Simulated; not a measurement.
# A hop: V_O in Mg₂TiO₄

An O vacancy in Mg₂TiO₄ (Imma), in a supercell of 56 atoms with charge +2. A path for an O atom between two relaxed sites was found by the nudged elastic band method with five images, the highest of which climbs to the saddle (PBEsol). Points are images; the line only guides the eye.

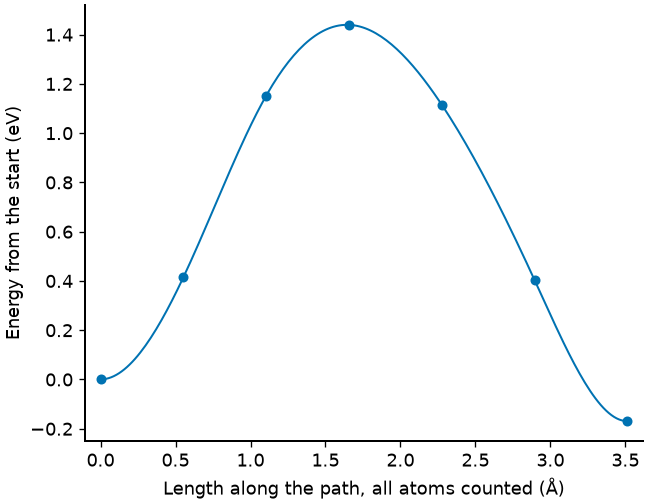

The barrier is 1.44 eV forwards and 1.61 eV back; the end lies 0.17 eV below the start. At the highest image the moving O atom is 1.73 Å from its nearest neighbour, a Ti atom, against 1.89 Å at the start. With an assumed attempt frequency of 10¹³ per second, that means about 8.1 hops per second at 600 K. Charged cells stand in a uniform background. Whether Mg₂TiO₄ takes this structure at room conditions isn't tested here.

Values given without a source come from calculations.

Cost of the run (nudged elastic band, PBEsol, Mg16Ti8O31, 55 atoms, charge +2, k-mesh 1×1×1, cutoff 420 eV): 21 min of wall time on 4 threads of Arm Neoverse V1, shared host.
